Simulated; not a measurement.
# HfS2 (model structure): what the settings do to the optical spectrum

Settings are changed, step by step, from a base run on HfS2 (model structure). The structure is a model built here, which may or may not match a known phase.

Main program and level: unnamed code; DFT, PBE, plane-wave PAW, default files, scalar-relativistic, independent-particle optical response without local fields.

## (1) The starting structure

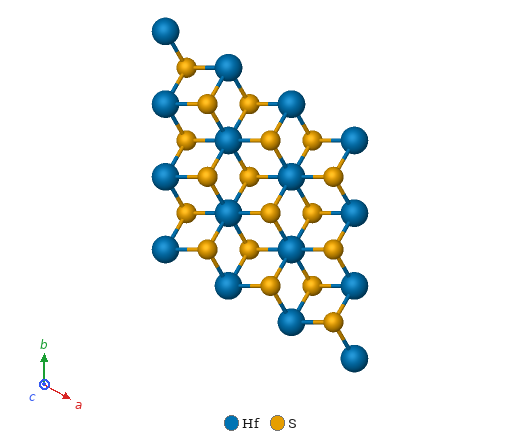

The cell as given, from above (hafnium blue, sulfur orange). 3×3×1 cells are drawn. Some periodic images of atoms are drawn too.

The cell holds 3 atoms: 1 Hf and 2 S. Cell: a = 3.551 Å, b = 3.551 Å, c = 29.611 Å, α = 90.0°, β = 90.0°, γ = 120.0°. All Ti replaced by Hf in a single layer of TiS2. Vacuum lies along c. The height across the vacuum is the one that the program set for its solve, not the one typed.

## (2) Relaxation

The structure was built or cut out here, so it is relaxed before any spectrum is computed.

This step: DFT, PBE, plane-wave PAW, default files, scalar-relativistic, relaxation.

Input file input.yaml:

```yaml
crystal:
  lattice:
    - [3.55073497, 0.0, 0.0]
    - [-1.77536749, 3.07502668, 0.0]
    - [0.0, 0.0, 18.80316428]
  atoms:
    - { symbol: Hf, position: [0.0, 0.0, 0.50009571] }
    - { symbol: S, position: [0.66666667, 0.33333333, 0.57725939] }
    - { symbol: S, position: [0.33333333, 0.66666667, 0.42274061] }
  periodic: [true, true, false]
kpoints:
  mp_grid: { grid: [9, 9, 1] }
scf:
  occupations: { method: fermi_dirac, width: 0.05 }
hamiltonian:
  xc: pbe
  pseudopotentials: { kind: paw }
output:
  forces: true
  stress: true
relax:
  f_tol: 0.02
  max_steps: 50
  cell: {}
```

On the command line:

```console
> dft run input.yaml --threads 4 --pin off --max-ram 8192MiB --backend cpu --events-out ev --progress --plain --runs-dir out
```

Numbers of over 12 decimals in the logs are rounded to 6 here.

Log:

```text
[...]
F+E_penalty+E_count = -17530.20500235 eV   max|allowed force component| = 1.359e-3 eV/Å   (the final SCF, on the basis selected at the relaxed cell)
  cell:  # Å, volume = 342.1374 Å³
    - [3.652660, 2.969616639268079e-9, 0]
    - [-1.826330, 3.163296, 0]
    - [0, 0, 29.610884]
  atoms:
    - { symbol: Hf, position: [0, 0, 0.317524] }
    - { symbol: S, position: [0.666667, 0.333333, 0.366358] }
    - { symbol: S, position: [0.333333, 0.666667, 0.268692] }
[key lines of the parts left out:]
SCF converged after 8 iterations
Free energy (F): -17530.205002 eV
Fermi energy:    -5.771116 eV
P = ½ c Tr σ = -0.0227 N/m
```

Wall time 10 s (4 threads of Arm Neoverse V2, shared host); peak memory 0.58 GiB; 36 s of CPU time.

With the open boundary the program solves in a cell lengthened to 29.6 Å along the normal; volumes below are of that cell.

The steps of the relaxation:

| step | energy less that of the first step (eV) | largest force component (eV/Å) | volume (Å³) |
| --- | --- | --- | --- |
| 1 | 0.0000 | 0.5179 | 323.31 |
| 2 | -0.0691 | 0.2354 | 340.80 |
| 3 | -0.0713 | 0.1204 | 344.97 |
| 4 | -0.0739 | 0.0010 | 342.14 |
| 5* | -0.0745 | 0.0014 | 342.14 |

Relaxation steps marked * repeat the geometry before them on a plane-wave basis chosen anew for their cell, so energy and pressure can jump there.

Forces are held to the 6 operations that the run works with; a distortion that breaks them can't arise in this run.

| cell as run | before | after | change |
| --- | --- | --- | --- |
| a (Å) | 3.551 | 3.653 | +2.9 % |
| b (Å) | 3.551 | 3.653 | +2.9 % |

Final coordinates:

```xyz
3
Lattice="3.6527 0.0000 0.0000 -1.8263 3.1633 0.0000 0.0000 0.0000 29.6109" Properties=species:S:1:pos:R:3
Hf    0.0000    0.0000    9.4022
S     1.8263    1.0544   10.8482
S     0.0000    2.1089    7.9562
```

The relaxation ends with a largest force component of 0.0014 eV/Å.

## (3) Spectrum

With the density converged, the vertical transitions are summed over the zone.

This step: DFT, PBE, plane-wave PAW, default files, scalar-relativistic, independent-particle optical response without local fields.

Input file input.yaml:

```yaml
crystal:
  lattice:
    - [3.6526601399, 3.0e-09, 0.0]
    - [-1.8263300725, 3.1632964711, 0.0]
    - [0.0, 0.0, 17.89]
  atoms:
    - { symbol: Hf, position: [0.0, 0.0, 0.4999979872] }
    - { symbol: S, position: [0.6666666667, 0.3333333333, 0.5808273131] }
    - { symbol: S, position: [0.3333333333, 0.6666666667, 0.4191726869] }
kpoints:
  mp_grid: { grid: [8, 8, 1] }
scf:
  occupations: { method: fixed }
hamiltonian:
  xc: pbe
  pseudopotentials: { kind: paw }
output:
  optics:
    e_range: [0, 15]
    de: 0.05
    sigma: 0.1
    nscf_kmesh: { grid: [15, 15, 1] }
    bands: { spectra_wanted_up_to: 15 }
```

Log:

```text
[...]
Crystal: 3 atoms, lattice volume = 206.709 Å³
Basis set: ecut = 420 eV, 3935 PW (Γ)
Bands: 23, of which v1, the nominal top of the filled ones, is band 19 counted from 1 (18 counted from 0)
[...]
k-points: 10 of 64
[...]
SCF 1 converged in 10 iterations: F = -17530.204073 eV  dr2 = 3.98e-13
[...]
SCF converged after 10 iterations
Free energy (F): -17530.204073 eV
[...]
Fermi energy:    -1.439731 eV
[...]
(head of the table of spectra)
# eps_inf(xx yy zz) = 4.151982 4.151982 2.828415
# eps_inf_bands = all
# eps_inf_summed_bands(xx yy zz) = 4.137741 4.137741 2.813647
# eps_inf_completed(xx yy zz) = 4.151982 4.151982 2.828415
# k_sum = mesh_cells
# eps2_relative_error = 0.0007
# eps_inf_relative_error = 0.0038
# f_sum_n_eff(xx yy zz) = 21.188895 21.188895 21.119382 of n_electrons = 38.000000
# f_sum_n_eff_momentum_only(xx yy zz) = 22.968979 22.968979 22.970389
# n_bands = 60
# n_bands_set_by = photon_energy
# valid_up_to_ev = 20.509895
# evaluated_top_ev = 84.350000
# all_electron_strengths = true
# band_completion = completed
# lanczos_steps = 7
# wanted_up_to_ev = 15.000000
# change_inside_cells = 0.0002 (estimated)
```

The job ended after 17 s (4 threads; peak memory 1.1 GiB; 63 s of CPU time).

Read-outs, printed or worked out from the files:

* static polarisability along x: 4.487 Å
* onset (0.5 % absorbance, or the direct gap if higher): 2.072 eV
* strongest absorbance peak: 2.567 eV
* peak absorbance: 20.71 %
* least direct gap on the mesh: 2.072 eV
* bands summed: 60
* spectra valid up to: 20.51 eV
* program's estimate of the k-sum error in Im epsilon: 0.07 %
* electrons in the f-sum: 21.19

The absorbance of the free sheet, E ∥ x or y has structure finer than the step of the table below, so its rows give means over 0.5 eV, whole bins alone (the curve runs from 0 to 15 eV). Peaks (eV: height): 2.55: 20.6, 4.60: 7.09, 5.35: 18.5, 6.35: 18.4, 8.80: 12.0, 9.80: 11.6, 13.35: 9.43.

Absorbance of the free sheet, E ∥ x or y against photon energy; means over each step:

| photon energy (eV) | absorbance of the free sheet, E ∥ x or y (%) |
| --- | --- |
| 1.5 | 0 |
| 2.0 | 1.65 |
| 2.5 | 15.4 |
| 3.0 | 8.50 |
| 3.5 | 3.86 |
| 4.0 | 3.13 |
| 4.5 | 5.29 |
| 5.0 | 6.44 |
| 5.5 | 15.6 |
| 6.0 | 14.8 |
| 6.5 | 15.1 |
| 7.0 | 14.3 |
| 7.5 | 10.4 |
| 8.0 | 9.79 |
| 8.5 | 9.33 |
| 9.0 | 10.4 |
| 9.5 | 9.46 |
| 10.0 | 10.8 |
| 10.5 | 7.27 |
| 11.0 | 6.42 |
| 11.5 | 5.85 |
| 12.0 | 7.27 |
| 12.5 | 7.04 |
| 13.0 | 7.27 |
| 13.5 | 7.88 |
| 14.0 | 7.12 |
| 14.5 | 5.27 |

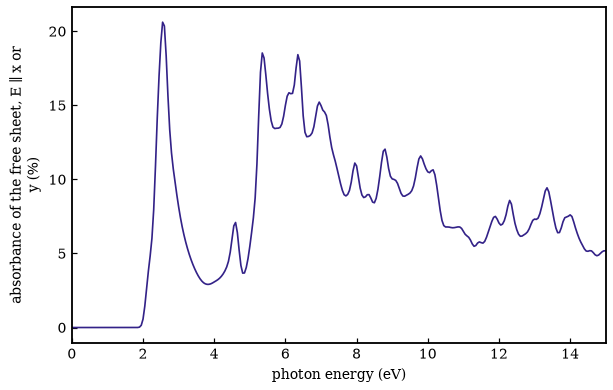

Absorbance of the free sheet, E ∥ x or y against photon energy.

## (4) Biaxial strain, x +4.0 %, y +4.0 %

How does the response follow a deformation of the cell?

Changes to input.yaml since step 3:

```diff
@@ -2,4 +2,4 @@
   lattice:
-    - [3.6526601399, 3.0e-09, 0.0]
-    - [-1.8263300725, 3.1632964711, 0.0]
+    - [3.7987665455, 3.1e-09, 0.0]
+    - [-1.8993832754, 3.2898283299, 0.0]
     - [0.0, 0.0, 17.89]
```

Log:

```text
[...]
Crystal: 3 atoms, lattice volume = 223.577 Å³
Basis set: ecut = 420 eV, 4403 PW (Γ)
Bands: 23, of which v1, the nominal top of the filled ones, is band 19 counted from 1 (18 counted from 0)
[...]
k-points: 10 of 64
[...]
SCF 1 converged in 10 iterations: F = -17530.056861 eV  dr2 = 1.11e-12
[...]
SCF converged after 10 iterations
Free energy (F): -17530.056861 eV
[...]
Fermi energy:    -1.977134 eV
[...]
(head of the table of spectra)
# eps_inf(xx yy zz) = 3.949712 3.949712 2.719675
# eps_inf_bands = all
# eps_inf_summed_bands(xx yy zz) = 3.936303 3.936303 2.705897
# eps_inf_completed(xx yy zz) = 3.949712 3.949712 2.719675
# k_sum = mesh_cells
# eps2_relative_error = 0.0006
# eps_inf_relative_error = 0.0038
# f_sum_n_eff(xx yy zz) = 21.172193 21.172193 21.112770 of n_electrons = 38.000000
# f_sum_n_eff_momentum_only(xx yy zz) = 22.938249 22.938249 22.932792
# n_bands = 62
# n_bands_set_by = photon_energy
# valid_up_to_ev = 20.590109
# evaluated_top_ev = 84.250000
# all_electron_strengths = true
# band_completion = completed
# lanczos_steps = 8
# wanted_up_to_ev = 15.000000
# change_inside_cells = 0.0002 (estimated)
```

The job ended after 18 s (4 threads; peak memory 1.2 GiB; 69 s of CPU time).

This step gave:

| Property | Result |
| --- | --- |
| static polarisability along x | 4.199 Å |
| onset (0.5 % absorbance, or the direct gap if higher) | 2.107 eV |
| strongest absorbance peak | 2.647 eV |
| peak absorbance | 20.50 % |
| least direct gap on the mesh | 2.107 eV |
| bands summed | 62 |
| spectra valid up to | 20.59 eV |
| program's estimate of the k-sum error in Im epsilon | 0.06 % |
| electrons in the f-sum | 21.17 |

The atoms keep their fractional positions in the strained cell; they aren't relaxed.

The absorbance of the free sheet has structure finer than the step of the table below, so its rows give means over 0.5 eV, whole bins alone (the curve runs from 0 to 15 eV). Peaks (eV: height): base run 2.55: 20.6, 4.60: 7.09, 5.35: 18.5, 6.35: 18.4, 8.80: 12.0, 9.80: 11.6, 13.35: 9.43; biaxial strain, x +4.0 %, y +4.0 % 2.65: 20.5, 4.70: 10.8, 5.55: 17.3, 6.35: 15.6, 7.55: 10.9, 9.05: 14.1, 11.85: 9.23.

The runs together. Table of absorbance of the free sheet by photon energy; means over each step:

| photon energy (eV) | base run (%) | biaxial strain, x +4.0 %, y +4.0 % (%) |
| --- | --- | --- |
| 1.5 | 0 | 0 |
| 2.0 | 1.65 | 1.39 |
| 2.5 | 15.4 | 12.5 |
| 3.0 | 8.50 | 9.45 |
| 3.5 | 3.86 | 4.10 |
| 4.0 | 3.13 | 4.49 |
| 4.5 | 5.29 | 6.88 |
| 5.0 | 6.44 | 11.0 |
| 5.5 | 15.6 | 15.7 |
| 6.0 | 14.8 | 13.3 |
| 6.5 | 15.1 | 13.8 |
| 7.0 | 14.3 | 9.50 |
| 7.5 | 10.4 | 9.62 |
| 8.0 | 9.79 | 7.99 |
| 8.5 | 9.33 | 9.06 |
| 9.0 | 10.4 | 11.4 |
| 9.5 | 9.46 | 7.51 |
| 10.0 | 10.8 | 6.91 |
| 10.5 | 7.27 | 5.92 |
| 11.0 | 6.42 | 5.32 |
| 11.5 | 5.85 | 7.16 |
| 12.0 | 7.27 | 7.03 |
| 12.5 | 7.04 | 6.64 |
| 13.0 | 7.27 | 7.67 |
| 13.5 | 7.88 | 6.00 |
| 14.0 | 7.12 | 4.77 |
| 14.5 | 5.27 | 4.98 |

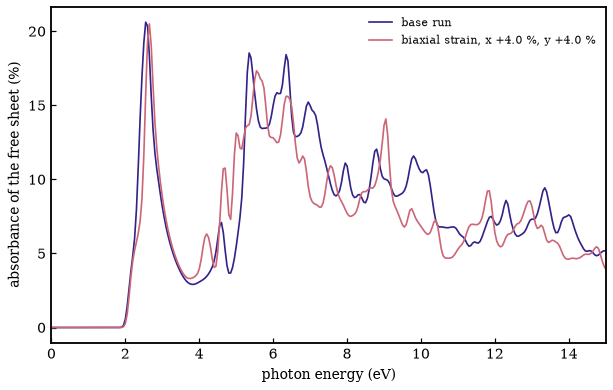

Absorbance of the free sheet against photon energy.

The static polarisability goes from 4.49 to 4.20 Å, the least direct gap goes from 2.07 to 2.11 eV, the onset goes from 2.07 to 2.11 eV and the strongest peak goes from 2.57 to 2.65 eV, at about the same cost.

## (5) Outcome

| Quantity | Value |
| --- | --- |
| static polarisability along x | 4.49 Å |
| onset (0.5 % absorbance, or the direct gap if higher) | 2.07 eV |
| strongest absorbance peak | 2.57 eV |
| peak absorbance | 20.7 % |

The static polarisability moves in “biaxial strain, x +4.0 %, y +4.0 %” (-6 %). Lines 0.1 eV wide carry a tail of absorption under the direct gap, past the threshold already at 1.99 eV. Excitons and phonon-assisted transitions are missing, and so are local fields; PBE gaps are as a rule too small, which pulls the onset down and the polarisability up. In the base run ε includes the program's bounded estimate of what the bands above those summed add. Spin-orbit coupling is left out although heavy atoms are present. In the base run the cell is 17.9 Å high, and the in-plane polarisability is (ε − 1) times that height over 4π; a run in another cell uses its own height.

[Logs are printed without paths, hosts, clocks, repeated set-up lines and the standing remarks that a program may print on its own settings, such as how far it seeks lower states.]

[Hosts, paths, dates, database ids (printed as entryN), source tags and the programs' standing remarks are cut or masked in the printed files.]
